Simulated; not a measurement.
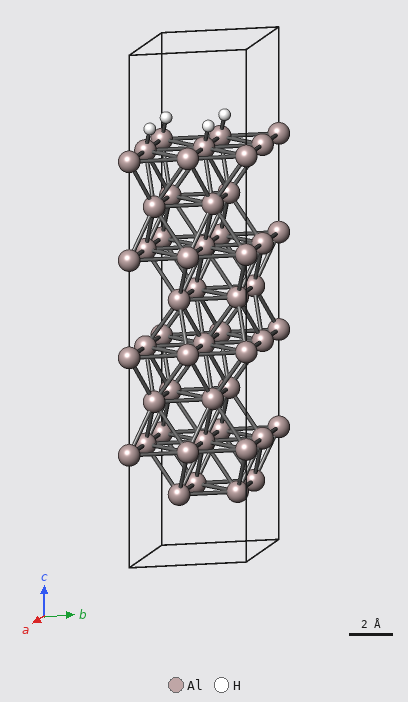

Figure 1. The starting structure (ball-and-stick view of the 2 × 2 repeat of the cell, with the vacuum cut short, seen slightly off an axis). An atom can appear more than once, as a periodic image.

# Run report: Al₈H, geometry relaxation (part 1 of 2)

System: Al₈H (slab, 9 atoms in the cell).
Method: DFT PBE, scalar-relativistic, plane waves, PAW, PAW set soft_1, no spin polarisation.

The structure derives from a Materials Project entry. The input holds or restrains some coordinates. Forces given for the steps count only the free coordinates.

### Input
```yaml
crystal:
  lattice:
    - [2.8535431553, 0.0, 0.0]
    - [-1.4267715776, 2.4712408633, 0.0]
    - [0.0, 0.0, 31.9749291745]
  atoms:
    - { symbol: Al, position: [0.3333333333, 0.6666666667, 0.1250980097] }
    - { symbol: Al, position: [0.0, 0.0, 0.1984481219] }
    - { symbol: Al, position: [0.6666666667, 0.3333333333, 0.2717982342] }
    - { symbol: Al, position: [0.0, 0.0, 0.3451483464] }
    - { symbol: Al, position: [0.3333333333, 0.6666666667, 0.4179223923] }
    - { symbol: Al, position: [0.0, 0.0, 0.4916598226] }
    - { symbol: Al, position: [0.6666666667, 0.3333333333, 0.5654146322] }
    - { symbol: Al, position: [0.0, 0.0, 0.6403432221] }
    - { symbol: H, position: [0.3333333333, 0.1666666667, 0.6777499138] }
basis:
  ecutwfc: 420
kpoints:
  mp_grid: { grid: [9, 9, 1] }
hamiltonian:
  xc: pbe
  pseudopotentials: { kind: paw, paw: { folder: soft_1 } }
scf:
  occupations: { method: gaussian, width: 0.1 }
output:
  forces: true
  eigenvalues: true
  write_density: true
  write_potential: true
  elf: true
  volumetric_format: npy
relax:
  adjacent_minimum: "off"
  f_tol: 0.025
  max_steps: 30
  constraints: [{ sites: [0, 1, 2, 3, 4, 5, 6] }, { sites: [8], fix: xy }]
efield:
  axis: 3
  dipole_correction: true
  ramp_width: 0.04
```

Command:
```bash
dft run input.yaml --threads 1 --pin off --max-ram 3072MiB --backend cpu --events-out ev --progress --plain --runs-dir out
```

### What the program printed
```
Engine: dft, aarch64-unknown-linux-gnu
Pseudopotentials: kind: paw
Pseudopotential: Al, paw, valence charge 3, recommended cutoff 420 eV (normal), [file]
Pseudopotential: H, paw, valence charge 1, recommended cutoff 420 eV (normal), [file]
Functional definition: PBE
  parameter kappa = 0.804
  parameter beta = 0.06672455060314922
  exchange = pbe_x(kappa = kappa, mu = beta*pi^2/3)
  correlation = pbe_c(beta = beta)
Crystal: 9 atoms, lattice volume = 225.481 Å³
Basis set: ecut = 420 eV, 4451 PW (Γ), exchange–correlation on 40×40×432 points (8 copies of the dense FFT grid, shifted against one another)
Bands: 22, of which v1, the nominal top of the filled ones, is band 13 counted from 1 (12 counted from 0)
Symmetry: 2 space group operations
Space group: Cm (ITA 8), of the structure as read, at distance tolerance 6.1e-5 Å
k-points: 25 of 81 (time reversal used)
Non-local potential: Al, projectors of the file, l = 0: 2, l = 1: 2, l = 2: 1
Non-local potential: H, projectors of the file, l = 0: 2, l = 1: 1
PAW form: soft (Blöchl's): semilocal exchange-correlation on the pseudo side does not see the compensation charge
PAW one-centre angular grid: Al, 110 points (default); XC on 64 Gauss nodes
PAW one-centre angular grid: H, 110 points (default); XC on 64 Gauss nodes
Initial density: superposition of atomic densities (neutral atoms: chi_scale 0, normalization atom)
Initial wavefunctions: pseudopotential atomic-orbital guess
Functional: x = pbe(κ = 0.804, μ = 0.2195149727645171), c = pbe(β = 0.06672455060314922)
SCF iter   1: F=—  HF=-4315.316994 eV  |F-HF|=—  |Δ(HF+E_count)|=         —  Δρ=3.05e-2  dr2=7.89e0  ethr=3.10e-3  p=-0.000 e·Å  D=-6.40e-7 V/Å  ΔV_dip=0.00 eV  dr2_dipole=4.79e0  V_vac-E_F(+/−)=6.85/6.85 eV  ⟨swp⟩=9.0  Hψ=4012  notcnv=0
efield: sawtooth ramp at fractional position 0.8814 (placed from the atoms, in the widest stretch of the axis that holds none; the zero of the levels goes with the place), width 0.0400; the density the first Hamiltonian is built on has a dipole p = -0.000 e·Å; the dipole correction subtracts the counter field D = -6.40e-7 V/Å, which shifts the + side's vacuum level by +0.00 eV against the − side's; the planar-averaged density in the ramp window peaks in size at 1.3e-6 e/Å³
preconditioner: auto → LDOS  [metal: Δε(μ)=0.030 eV  Ē_g=7.488 eV  σ=0.100 eV  W_gap=0.16  n_scr=18 (ndim 8)  ℏωp=12.4 eV  f_vac=0.316  D(μ)=5.36/eV (n_scr^D=20)  β→1.0]
SCF iter   2: F=—  HF=-4314.362033 eV  |F-HF|=—  |Δ(HF+E_count)|=   9.55e-1  Δρ=6.92e-3  dr2=2.65e-1  ethr=3.10e-3  p=-0.038 e·Å  D=-3.02e-2 V/Å  ΔV_dip=0.97 eV  dr2_dipole=4.82e-2  V_vac-E_F(+/−)=4.61/3.64 eV  ⟨swp⟩=3.2  Hψ=1239  notcnv=0  defer=84
SCF iter   3: F=—  HF=-4314.375026 eV  |F-HF|=—  |Δ(HF+E_count)|=   1.30e-2  Δρ=2.10e-3  dr2=5.26e-2  ethr=1.06e-3  p=-0.020 e·Å  D=-1.59e-2 V/Å  ΔV_dip=0.51 eV  dr2_dipole=6.13e-3  V_vac-E_F(+/−)=4.75/4.24 eV  ⟨swp⟩=3.2  Hψ=924  notcnv=0  defer=84
SCF iter   4: F=—  HF=-4314.371559 eV  |F-HF|=—  |Δ(HF+E_count)|=   3.47e-3  Δρ=6.29e-4  dr2=4.17e-3  ethr=2.11e-4  p=-0.025 e·Å  D=-2.03e-2 V/Å  ΔV_dip=0.65 eV  dr2_dipole=3.68e-3  V_vac-E_F(+/−)=4.72/4.07 eV  ⟨swp⟩=2.5  Hψ=807  notcnv=0  defer=83
SCF iter   5: F=—  HF=-4314.371667 eV  |F-HF|=—  |Δ(HF+E_count)|=   1.09e-4  Δρ=1.60e-4  dr2=3.82e-4  ethr=1.67e-5  p=-0.024 e·Å  D=-1.93e-2 V/Å  ΔV_dip=0.62 eV  dr2_dipole=1.92e-4  V_vac-E_F(+/−)=4.70/4.09 eV  ⟨swp⟩=2.3  Hψ=859  notcnv=0  defer=83
SCF iter   6: F=—  HF=-4314.371684 eV  |F-HF|=—  |Δ(HF+E_count)|=   1.64e-5  Δρ=2.60e-5  dr2=2.68e-5  ethr=1.53e-6  p=-0.024 e·Å  D=-1.94e-2 V/Å  ΔV_dip=0.62 eV  dr2_dipole=7.84e-6  V_vac-E_F(+/−)=4.71/4.08 eV  ⟨swp⟩=1.6  Hψ=600  notcnv=0  defer=83
SCF iter   7: F=-4314.371682 eV  HF=-4314.371684 eV  |F-HF|=1.67e-6  |Δ(HF+E_count)|=   2.79e-7  Δρ=1.01e-5  dr2=2.19e-6  ethr=6.25e-8  p=-0.024 e·Å  D=-1.96e-2 V/Å  ΔV_dip=0.63 eV  dr2_dipole=1.13e-8  V_vac-E_F(+/−)=4.71/4.08 eV  ⟨swp⟩=25.0  Hψ=6077  notcnv=0
SCF 1 converged in 7 iterations: F = -4314.371682 eV  dr2 = 2.19e-6
  greatest PAW one-centre occupation: 0.462 electrons in one spin orbital (limit 2), on the Al atom at site 7 (counted from 0), in its partial waves of l = 0
relax step   1: F+E_penalty+E_count = -4314.37168216 eV  Δ(F+E_penalty+E_count) = +0.000e0 eV  max|allowed force component| = 2.585e0 eV/Å  Δτ_max = 0.0000 Å  (7 SCF iters, dr2 threshold 1.56e-5 eV, accepted)
Initial density: handed on by an earlier stage of this run
Initial wavefunctions: those handed on with the density
iter 1 solved again at ethr=4.49e-4 eV; its pass at ethr=3.10e-3 eV (dr2=1.12e-1 eV) is discarded
SCF iter   1: F=—  HF=-4314.597917 eV  |F-HF|=—  |Δ(HF+E_count)|=         —  Δρ=3.73e-3  dr2=1.63e-1  ethr=4.49e-4  p=-0.024 e·Å  D=-1.96e-2 V/Å  ΔV_dip=0.63 eV  dr2_dipole=1.44e-1  V_vac-E_F(+/−)=4.72/4.09 eV  ⟨swp⟩=1.3  Hψ=2274  notcnv=0  defer=87
efield: sawtooth ramp at fractional position 0.8814 (handed on by an earlier solve), width 0.0400; the density the first Hamiltonian is built on has a dipole p = -0.024 e·Å; the dipole correction subtracts the counter field D = -1.96e-2 V/Å, which shifts the + side's vacuum level by +0.63 eV against the − side's; the planar-averaged density in the ramp window peaks in size at 2.5e-6 e/Å³
eigensolver tolerance schedule calibrated: the retry pair's looser diagonalisation under-reported the residual by θ = 0.31 (0.37/decade); ethr = c·dr2/N_el runs at the constant in force after the calibration composes with the one it found (an armed cap, an earlier calibration), c = 7.3e-3
preconditioner: auto → LDOS  [metal: Δε(μ)=0.029 eV  Ē_g=7.249 eV  σ=0.100 eV  W_gap=0.16  n_scr=18 (ndim 8)  ℏωp=12.4 eV  f_vac=0.332  D(μ)=4.95/eV (n_scr^D=20)  β→1.0]
SCF iter   2: F=—  HF=-4314.588469 eV  |F-HF|=—  |Δ(HF+E_count)|=   9.45e-3  Δρ=9.13e-4  dr2=3.72e-3  ethr=4.77e-5  p=-0.043 e·Å  D=-3.43e-2 V/Å  ΔV_dip=1.10 eV  dr2_dipole=7.21e-5  V_vac-E_F(+/−)=5.17/4.07 eV  ⟨swp⟩=3.5  Hψ=1088  notcnv=0  defer=87
SCF iter   3: F=—  HF=-4314.588144 eV  |F-HF|=—  |Δ(HF+E_count)|=   3.25e-4  Δρ=2.78e-4  dr2=1.42e-3  ethr=1.09e-6  p=-0.040 e·Å  D=-3.23e-2 V/Å  ΔV_dip=1.03 eV  dr2_dipole=4.85e-4  V_vac-E_F(+/−)=5.10/4.07 eV  ⟨swp⟩=3.5  Hψ=1175  notcnv=0  defer=88
SCF iter   4: F=-4314.588051 eV  HF=-4314.588073 eV  |F-HF|=2.27e-5  |Δ(HF+E_count)|=   7.08e-5  Δρ=4.53e-5  dr2=2.28e-5  ethr=2.93e-8  p=-0.040 e·Å  D=-3.22e-2 V/Å  ΔV_dip=1.03 eV  dr2_dipole=6.77e-6  V_vac-E_F(+/−)=5.10/4.07 eV  ⟨swp⟩=22.0  Hψ=6542  notcnv=0
SCF 2 converged in 4 iterations: F = -4314.588051 eV  dr2 = 2.28e-5
[... from here on the iterations of each SCF are left out, up to the last one ...]
relax step   2: F+E_penalty+E_count = -4314.58805051 eV  Δ(F+E_penalty+E_count) = -2.164e-1 eV  max|allowed force component| = 8.093e-1 eV/Å  Δτ_max = 0.0911 Å  (4 SCF iters, dr2 threshold 1.00e-4 eV, accepted)
efield: sawtooth ramp at fractional position 0.8814 (handed on by an earlier solve), width 0.0400; the density the first Hamiltonian is built on has a dipole p = -0.040 e·Å; the dipole correction subtracts the counter field D = -3.22e-2 V/Å, which shifts the + side's vacuum level by +1.03 eV against the − side's; the planar-averaged density in the ramp window peaks in size at 2.7e-6 e/Å³
preconditioner: auto → LDOS  [metal: Δε(μ)=0.062 eV  Ē_g=7.227 eV  σ=0.100 eV  W_gap=0.32  n_scr=18 (ndim 8)  ℏωp=12.4 eV  f_vac=0.328  D(μ)=4.64/eV (n_scr^D=18)  β→1.0]
SCF 3 converged in 4 iterations: F = -4314.618480 eV  dr2 = 9.60e-6
  Residual-converged pass: ⟨swp⟩=1.0  Hψ=650  notcnv=0  max |occ|·‖R‖ = 7.0e-9 eV (tolerance 1.0e-8 eV)  dr2=9.60e-6  dr2_onsite=5.06e-8  max |Δocc| = 1.9e-11
relax step   3: F+E_penalty+E_count = -4314.61847952 eV  Δ(F+E_penalty+E_count) = -3.043e-2 eV  max|allowed force component| = 6.824e-2 eV/Å  Δτ_max = 0.1105 Å  (4 SCF iters, dr2 threshold 4.09e-5 eV, accepted)
efield: sawtooth ramp at fractional position 0.8814 (handed on by an earlier solve), width 0.0400; the density the first Hamiltonian is built on has a dipole p = -0.050 e·Å; the dipole correction subtracts the counter field D = -3.98e-2 V/Å, which shifts the + side's vacuum level by +1.27 eV against the − side's; the planar-averaged density in the ramp window peaks in size at 3.9e-6 e/Å³
preconditioner: auto → LDOS  [metal: Δε(μ)=0.052 eV  Ē_g=7.240 eV  σ=0.100 eV  W_gap=0.27  n_scr=18 (ndim 8)  ℏωp=12.4 eV  f_vac=0.329  D(μ)=4.82/eV (n_scr^D=20)  β→1.0]
SCF 4 converged in 7 iterations: F = -4314.621550 eV  dr2 = 1.98e-9
relax step   4: F+E_penalty+E_count = -4314.62155002 eV  Δ(F+E_penalty+E_count) = -3.071e-3 eV  max|allowed force component| = 4.817e-2 eV/Å  Δτ_max = 0.0513 Å  (7 SCF iters, accepted)
efield: sawtooth ramp at fractional position 0.8814 (handed on by an earlier solve), width 0.0400; the density the first Hamiltonian is built on has a dipole p = -0.046 e·Å; the dipole correction subtracts the counter field D = -3.69e-2 V/Å, which shifts the + side's vacuum level by +1.18 eV against the − side's; the planar-averaged density in the ramp window peaks in size at 2.0e-6 e/Å³
eigensolver tolerance schedule: the retry pair's looser diagonalisation over-reported the residual by 1.03 of it (diagonalisation noise at 0.40 of the residual, at the tolerance the schedule requests for it); recorded, not acted on — ethr = c·dr2/N_el stays at c = 1.0e-1
preconditioner: auto → LDOS  [metal: Δε(μ)=0.038 eV  Ē_g=7.253 eV  σ=0.100 eV  W_gap=0.21  n_scr=18 (ndim 8)  ℏωp=12.4 eV  f_vac=0.332  D(μ)=5.07/eV (n_scr^D=20)  β→1.0]
SCF 5 converged in 9 iterations: F = -4314.625119 eV  dr2 = 5.41e-11
relax step   5: F+E_penalty+E_count = -4314.62511902 eV  Δ(F+E_penalty+E_count) = -3.569e-3 eV  max|allowed force component| = 5.974e-2 eV/Å  Δτ_max = 0.1211 Å  (9 SCF iters, accepted)
efield: sawtooth ramp at fractional position 0.8814 (handed on by an earlier solve), width 0.0400; the density the first Hamiltonian is built on has a dipole p = -0.037 e·Å; the dipole correction subtracts the counter field D = -2.99e-2 V/Å, which shifts the + side's vacuum level by +0.96 eV against the − side's; the planar-averaged density in the ramp window peaks in size at 3.5e-6 e/Å³
preconditioner: auto → LDOS  [metal: Δε(μ)=0.056 eV  Ē_g=7.250 eV  σ=0.100 eV  W_gap=0.30  n_scr=18 (ndim 8)  ℏωp=12.4 eV  f_vac=0.330  D(μ)=4.92/eV (n_scr^D=20)  β→1.0]
SCF 6 converged in 6 iterations: F = -4314.626738 eV  dr2 = 1.31e-7
relax step   6: F+E_penalty+E_count = -4314.62673817 eV  Δ(F+E_penalty+E_count) = -1.619e-3 eV  max|allowed force component| = 1.855e-2 eV/Å  Δτ_max = 0.0816 Å  (6 SCF iters, dr2 threshold 1.78e-6 eV, accepted)
efield: sawtooth ramp at fractional position 0.8814 (handed on by an earlier solve), width 0.0400; the density the first Hamiltonian is built on has a dipole p = -0.031 e·Å; the dipole correction subtracts the counter field D = -2.52e-2 V/Å, which shifts the + side's vacuum level by +0.81 eV against the − side's; the planar-averaged density in the ramp window peaks in size at 3.6e-6 e/Å³
preconditioner: auto → LDOS  [metal: Δε(μ)=0.045 eV  Ē_g=7.246 eV  σ=0.100 eV  W_gap=0.24  n_scr=18 (ndim 8)  ℏωp=12.4 eV  f_vac=0.330  D(μ)=5.01/eV (n_scr^D=20)  β→1.0]
SCF 7 converged in 2 iterations: F = -4314.626738 eV  dr2 = 4.76e-8
relax step   7: F+E_penalty+E_count = -4314.62673827 eV  Δ(F+E_penalty+E_count) = -1.063e-7 eV  max|allowed force component| = 1.858e-2 eV/Å  Δτ_max = 0.0000 Å  (2 SCF iters, accepted)
efield: sawtooth ramp at fractional position 0.8814 (handed on by an earlier solve), width 0.0400; the density the first Hamiltonian is built on has a dipole p = -0.031 e·Å; the dipole correction subtracts the counter field D = -2.52e-2 V/Å, which shifts the + side's vacuum level by +0.81 eV against the − side's; the planar-averaged density in the ramp window peaks in size at 2.9e-6 e/Å³
preconditioner: auto → LDOS  [metal: Δε(μ)=0.049 eV  Ē_g=7.262 eV  σ=0.100 eV  W_gap=0.26  n_scr=18 (ndim 8)  ℏωp=12.4 eV  f_vac=0.332  D(μ)=4.96/eV (n_scr^D=20)  β→1.0]
SCF 8 converged in 8 iterations: F = -4314.635382 eV  dr2 = 8.04e-10
relax step   8: F+E_penalty+E_count = -4314.63538218 eV  Δ(F+E_penalty+E_count) = -8.644e-3 eV  max|allowed force component| = 6.184e-2 eV/Å  Δτ_max = 0.1824 Å  (8 SCF iters, accepted)
efield: sawtooth ramp at fractional position 0.8814 (handed on by an earlier solve), width 0.0400; the density the first Hamiltonian is built on has a dipole p = -0.017 e·Å; the dipole correction subtracts the counter field D = -1.37e-2 V/Å, which shifts the + side's vacuum level by +0.44 eV against the − side's; the planar-averaged density in the ramp window peaks in size at 2.3e-6 e/Å³
preconditioner: auto → LDOS  [metal: Δε(μ)=0.048 eV  Ē_g=7.277 eV  σ=0.100 eV  W_gap=0.26  n_scr=18 (ndim 8)  ℏωp=12.4 eV  f_vac=0.333  D(μ)=4.94/eV (n_scr^D=20)  β→1.0]
SCF 9 converged in 6 iterations: F = -4314.660327 eV  dr2 = 1.18e-7
relax step   9: F+E_penalty+E_count = -4314.66032709 eV  Δ(F+E_penalty+E_count) = -2.494e-2 eV  max|allowed force component| = 1.062e-1 eV/Å  Δτ_max = 0.1951 Å  (6 SCF iters, dr2 threshold 3.82e-6 eV, accepted)
efield: sawtooth ramp at fractional position 0.8814 (handed on by an earlier solve), width 0.0400; the density the first Hamiltonian is built on has a dipole p = -0.004 e·Å; the dipole correction subtracts the counter field D = -3.37e-3 V/Å, which shifts the + side's vacuum level by +0.11 eV against the − side's; the planar-averaged density in the ramp window peaks in size at 3.4e-6 e/Å³
eigensolver tolerance schedule: the retry pair's looser diagonalisation over-reported the residual by 0.84 of it (diagonalisation noise at 0.16 of the residual, at the tolerance the schedule requests for it); recorded, not acted on — ethr = c·dr2/N_el stays at c = 1.0e-1
preconditioner: auto → LDOS  [metal: Δε(μ)=0.062 eV  Ē_g=7.283 eV  σ=0.100 eV  W_gap=0.33  n_scr=18 (ndim 8)  ℏωp=12.4 eV  f_vac=0.333  D(μ)=4.36/eV (n_scr^D=18)  β→1.0]
SCF 10 converged in 5 iterations: F = -4314.685234 eV  dr2 = 3.88e-7
relax step  10: F+E_penalty+E_count = -4314.68523400 eV  Δ(F+E_penalty+E_count) = -2.491e-2 eV  max|allowed force component| = 1.015e-1 eV/Å  Δτ_max = 0.1950 Å  (5 SCF iters, dr2 threshold 1.13e-5 eV, accepted)
efield: sawtooth ramp at fractional position 0.8814 (handed on by an earlier solve), width 0.0400; the density the first Hamiltonian is built on has a dipole p = 0.006 e·Å; the dipole correction subtracts the counter field D = 4.90e-3 V/Å, which shifts the + side's vacuum level by -0.16 eV against the − side's; the planar-averaged density in the ramp window peaks in size at 3.6e-6 e/Å³
preconditioner: auto → LDOS  [metal: Δε(μ)=0.075 eV  Ē_g=7.277 eV  σ=0.100 eV  W_gap=0.40  n_scr=18 (ndim 8)  ℏωp=12.4 eV  f_vac=0.334  D(μ)=4.37/eV (n_scr^D=18)  β→1.0]
SCF 11 converged in 7 iterations: F = -4314.691201 eV  dr2 = 1.65e-8
relax step  11: F+E_penalty+E_count = -4314.69120051 eV  Δ(F+E_penalty+E_count) = -5.967e-3 eV  max|allowed force component| = 5.596e-2 eV/Å  Δτ_max = 0.1486 Å  (7 SCF iters, dr2 threshold 9.42e-6 eV, accepted)
efield: sawtooth ramp at fractional position 0.8814 (handed on by an earlier solve), width 0.0400; the density the first Hamiltonian is built on has a dipole p = 0.004 e·Å; the dipole correction subtracts the counter field D = 3.25e-3 V/Å, which shifts the + side's vacuum level by -0.10 eV against the − side's; the planar-averaged density in the ramp window peaks in size at 3.2e-6 e/Å³
preconditioner: auto → LDOS  [metal: Δε(μ)=0.077 eV  Ē_g=7.279 eV  σ=0.100 eV  W_gap=0.42  n_scr=18 (ndim 8)  ℏωp=12.4 eV  f_vac=0.334  D(μ)=4.30/eV (n_scr^D=18)  β→1.0]
SCF 12 converged in 4 iterations: F = -4314.691551 eV  dr2 = 1.20e-7
relax step  12: F+E_penalty+E_count = -4314.69155051 eV  Δ(F+E_penalty+E_count) = -3.500e-4 eV  max|allowed force component| = 5.725e-3 eV/Å  Δτ_max = 0.0114 Å  (4 SCF iters, dr2 threshold 9.51e-7 eV, accepted)
iter 1 solved again at ethr=5.31e-10 eV; its pass at ethr=3.10e-3 eV (dr2=1.33e-7 eV) is discarded
SCF iter   1: F=—  HF=-4314.691543 eV  |F-HF|=—  |Δ(HF+E_count)|=         —  Δρ=4.68e-6  dr2=1.34e-7  ethr=5.31e-10  p=0.005 e·Å  D=4.24e-3 V/Å  ΔV_dip=-0.14 eV  dr2_dipole=1.38e-10  V_vac-E_F(+/−)=3.97/4.11 eV  ⟨swp⟩=1.0  Hψ=1700  notcnv=0
efield: sawtooth ramp at fractional position 0.8814 (handed on by an earlier solve), width 0.0400; the density the first Hamiltonian is built on has a dipole p = 0.005 e·Å; the dipole correction subtracts the counter field D = 4.24e-3 V/Å, which shifts the + side's vacuum level by -0.14 eV against the − side's; the planar-averaged density in the ramp window peaks in size at 3.2e-6 e/Å³
preconditioner: auto → LDOS  [metal: Δε(μ)=0.078 eV  Ē_g=7.277 eV  σ=0.100 eV  W_gap=0.42  n_scr=18 (ndim 8)  ℏωp=12.4 eV  f_vac=0.334  D(μ)=4.30/eV (n_scr^D=18)  β→1.0]
SCF iter   2: F=-4314.691551 eV  HF=-4314.691551 eV  |F-HF|=2.25e-8  |Δ(HF+E_count)|=   7.98e-6  Δρ=2.77e-6  dr2=5.70e-8  ethr=4.00e-10  p=0.005 e·Å  D=4.25e-3 V/Å  ΔV_dip=-0.14 eV  dr2_dipole=2.53e-9  V_vac-E_F(+/−)=3.97/4.11 eV  ⟨swp⟩=9.6  Hψ=4019  notcnv=0
SCF 13 converged in 2 iterations: F = -4314.691551 eV  dr2 = 5.70e-8
relax step  13: F+E_penalty+E_count = -4314.69155054 eV  Δ(F+E_penalty+E_count) = -3.126e-8 eV  max|allowed force component| = 5.834e-3 eV/Å  Δτ_max = 0.0000 Å  (2 SCF iters, accepted)
```

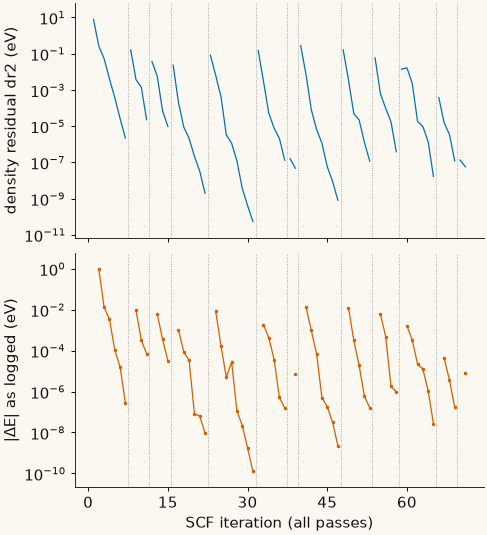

Figure 2. Convergence of the self-consistent field: density residual dr2 and size of the energy change against the SCF iteration. The dotted lines part the SCF passes of the relaxation: geometry steps, rejected trials and re-solves on a re-selected basis. The 13 passes take 2 to 9 iterations each, 71 in all.

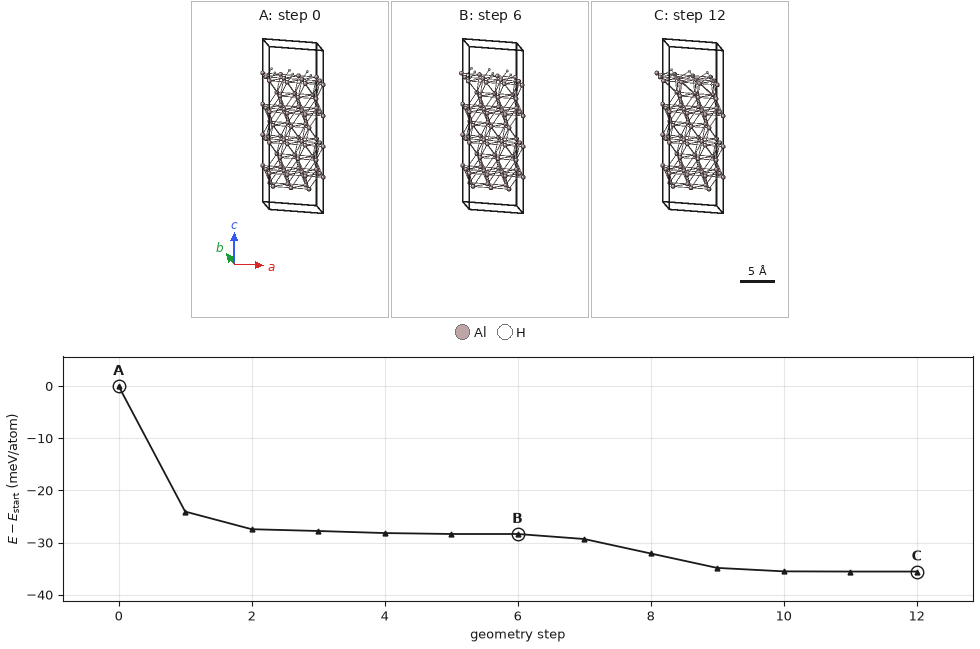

Figure 3. Frames of the restrained relaxation (ball-and-stick view of the 3 × 2 repeat of the cell, with the vacuum cut short, seen slightly off an axis) above the curves, on which the letters mark them (the first geometry is step 0 here and step 1 in the log).

Cost: the PBE relaxation behind this (9 atoms in its input) took 4.3 min of wall time on one thread of Arm Neoverse V1, with a peak memory of 0.42 GiB. The host was shared with other jobs. The program was a development build.
